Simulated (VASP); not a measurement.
# Si2Mo: structure and properties in VASP, part 2 of 2

How well does r2SCAN + rVV10 reproduce what experiment finds for Si2Mo? The cell is relaxed first, and properties follow on it. The start is a cell from a database of measured crystal structures.

VASP 6.6.1, plane waves and PAW; the level of theory is named at each step.

So far. Step 4 (Bands along the symmetry lines (r2SCAN + rVV10)): There is no gap at this level. Step 5 (Total and projected DOS (r2SCAN + rVV10)): The finer mesh and the other smearing move the Fermi level by +0.00 eV from the 8×8×8 run, a small shift, which tests the Fermi level alone. Of the states within 0.3 eV of the Fermi level, the largest shares in the PAW spheres are Mo d 59 % and Si p 13 %. The relaxed cell has a = 3.197, c = 7.814 Å (conventional setting).

The database entry behind the starting cell is an old determination (1927), so it need not match the best structure at ambient conditions.

### Step 6. Bands along the symmetry lines (r2SCAN + rVV10 + SOC) (continued)

Force by atom:

| atom | x (eV/Å) | y (eV/Å) | z (eV/Å) | size |
| --- | --- | --- | --- | --- |
| Si1 | 0.0000 | 0.0000 | -0.0680 | 0.0680 |
| Si2 | 0.0000 | 0.0000 | 0.0680 | 0.0680 |
| Mo3 | 0.0000 | 0.0000 | 0.0000 | 0.0000 |

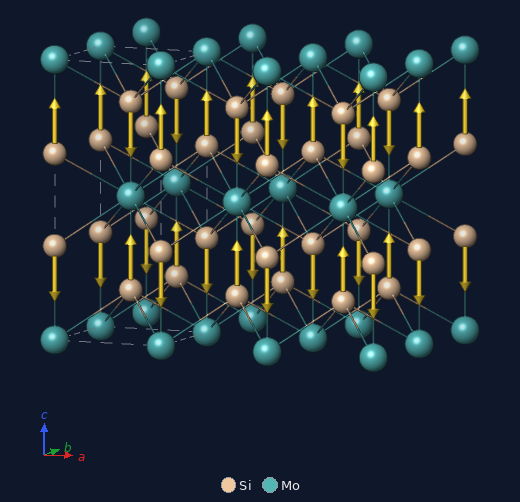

Force as arrows, the longest 0.0680 eV/Å. 3×2×1 conventional cells are drawn. Some periodic images of atoms are drawn too.

There is no gap at this level.

### Step 7. Field gradients at the nuclei (r2SCAN + rVV10)

This step: r2SCAN with rVV10; plane waves and PAW (Si, Mo_sv) (VASP 6.6.1).

Field gradients probe how far the charge around each nucleus departs from cubic symmetry; LASPH keeps the non-spherical terms inside the spheres.

The input, INCAR:

```
SYSTEM = Si2Mo
PREC = Accurate
ENCUT = 400
EDIFF = 1E-07
NELM = 100
ISMEAR = 0
SIGMA = 0.05
LREAL = .FALSE.
ALGO = Normal
METAGGA = R2SCAN
LUSE_VDW = .TRUE.
IVDW_NL = 2
BPARAM = 11.95
CPARAM = 0.0093
LASPH = .TRUE.
NBANDS = 17
LORBIT = 11
LWAVE = .FALSE.
LCHARG = .FALSE.
KPAR = 2
LEFG = .TRUE.
```

The input, POSCAR:

```
Si2Mo
1.0
   -3.1971354836      0.0000000000      0.0000000000
    0.0000000000      3.1971354836      0.0000000000
    1.5985677418     -1.5985677418     -3.9067981380
Si Mo
2 1
Direct
    0.6647297926      0.6647297926      0.3294595852
    0.3352702074      0.3352702074      0.6705404148
    0.0000000000      0.0000000000      0.0000000000
```

The input, KPOINTS:

```
Automatic mesh
0
Gamma
8 8 8
0 0 0
```

The projector-augmented-wave data sets are Si and Mo_sv (PBE family, release 64).

Run with:

```
$ mpirun -np 2 vasp_std
```

Elapsed: 95 s, on 2 MPI ranks of Intel Xeon Platinum 8175M at 2.50GHz (Skylake/Cascade Lake), shared host; peak memory 0.46 GiB.

This step gave:

- electronic steps: 16
- bands: 17
- irreducible k points: 59
- free energy (TOTEN): -44.73 eV
- Fermi energy: 12.35 eV
- pressure: 0.002566 GPa

Electric field gradients, by row:

```
atom  Vxx (V/Å²)  Vyy (V/Å²)  Vzz (V/Å²)  asymmetry
 Si1       6.171       6.171      -12.34          0
 Si2       6.171       6.171      -12.34          0
 Mo3       31.89       31.89      -63.77          0
```

The largest gradient, -63.77 V/Å², sits on Mo3; times the quadrupole moment of a nucleus that has one, it gives the coupling that NMR and NQR see.

### Step 8. Independent-particle dielectric function (r2SCAN + rVV10)

LOPTICS sums transitions from filled to empty bands. The mesh is finer than in the run before. NBANDS is raised for it.

Edit INCAR of step 7 so:

```diff
@@ -3,3 +3,3 @@
 ENCUT = 400
-EDIFF = 1E-07
+EDIFF = 1E-06
 NELM = 100
@@ -15,3 +15,3 @@
 LASPH = .TRUE.
-NBANDS = 17
+NBANDS = 35
 LORBIT = 11
@@ -20,2 +20,4 @@
 KPAR = 2
-LEFG = .TRUE.
+LOPTICS = .TRUE.
+NEDOS = 1500
+CSHIFT = 0.1
```

POSCAR is that of step 7.

The input, KPOINTS:

```
Automatic mesh
0
Gamma
11 11 11
0 0 0
```

Run with:

```
$ mpirun -np 2 vasp_std
```

The job ended after 3.9 min (2 MPI ranks; peak memory 0.67 GiB; 7.2 min of CPU time).

These are independent-particle spectra without excitons or local fields, and fine structure depends on the mesh and on CSHIFT. The intraband (Drude) part is not in this spectrum.

Numbers from this step:

* electronic steps: 14
* bands: 35
* irreducible k points: 126
* Fermi energy: 12.29 eV
* pressure: 0.04627 GPa

The imaginary dielectric function has structure finer than the step of the table below, so its rows give means over 2 eV, whole bins alone (the curve runs from 0 to 24.9 eV). Peaks (eV: height): xx 4.2: 31.9, 5.9: 26.1; zz 2.7: 37.9, 3.1: 38.3, 6.9: 21.0.

Imaginary dielectric function against photon energy; means over each step:

```
photon energy (eV)     xx     zz
                 2   7.13   16.9
                 4   22.4   24.5
                 6   21.4   17.5
                 8   8.52   10.6
                10   3.39   2.96
                12   1.59   1.17
                14  0.942  0.670
                16  0.509  0.453
                18  0.275  0.266
                20  0.193  0.196
                22  0.195  0.181
```

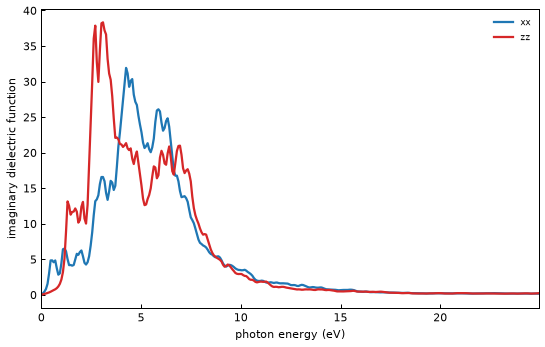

Imaginary dielectric function, plotted against photon energy.

Table of real dielectric function by photon energy:

```csv
photon energy (eV),xx,zz
0,22.9,26.2
2,20.2,29.9
4,23.2,3.19
6,-2.81,2.39
8,-8.89,-10.4
10,-5.10,-5.89
12,-3.12,-3.37
14,-2.13,-1.95
16,-1.38,-1.20
18,-0.739,-0.724
20,-0.294,-0.284
22,-0.00475,-0.0170
24,0.155,0.212
```

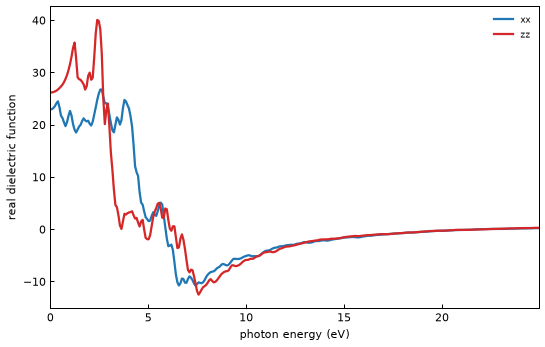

Real dielectric function, plotted against photon energy.

### Step 9. Results

- relaxed volume: 13.31 Å³/atom
- relaxed conventional cell a, b, c: 3.197, 3.197, 7.814 Å
- space group after relaxing, within 0.02 Å: I4/mmm (No. 139)
- band gap: none, a metal
- DOS at the Fermi level: 0.190 states/eV/cell
- band gap (r2SCAN + rVV10 + SOC): none, a metal
- largest field gradient Vzz: -63.77 V/Å² on Mo3

**Reading.** With r2SCAN + rVV10, Si2Mo relaxes to 13.31 Å³/atom in space group I4/mmm (held by the symmetry of the run) and comes out as a metal. Against the listed cell the volume lies -0.8 % (a -0.1 %, c -0.6 %). Bands along the symmetry lines (r2SCAN + rVV10): Of the bands kept, 2 cross the Fermi level on this path. Bands along the symmetry lines (r2SCAN + rVV10 + SOC): Of the bands kept, 4 cross the Fermi level on this path (spinor bands, one electron each). No search among competing phases was made, and a listed structure need not be the one stable at ambient conditions. All values are for a static lattice at zero temperature.

Comparison with the measured values:

| quantity | measured | r2SCAN with rVV10 |
| --- | --- | --- |
| lattice constant a (Å) | 3.20519 | 3.197 (-0.3 %) |
| lattice constant c (Å) | 7.84461 | 7.814 (-0.4 %) |

Measured values from arxiv:2202.05362 (2022).

Verdict: The lattice constant a is off by -0.3 %: good agreement. The lattice constant c is off by -0.4 %: good agreement. The grades are ours: good and fair within 0.7 and 1.5 % for the lattice constant a and 0.8 and 2 % for the lattice constant c. For lattice constants the calculation has a static lattice, without zero-point motion or thermal expansion.

[Lines on the potential files, build, host, timing and source positions are cut from VASP's logs without a mark.]

[Logs are printed without paths, hosts, clocks, repeated set-up lines and the standing remarks that a program may print on its own settings, such as how far it seeks lower states.]

[Hosts, paths, dates, database ids (printed as entryN), source tags and the programs' standing remarks are cut or masked in the printed files.]

[A measured line is paired with the nearest computed mode of its activity, which favours agreement.]

[In band tables of VASP the shares of atoms and orbitals are scaled to a sum of 1 inside the atoms' spheres.]
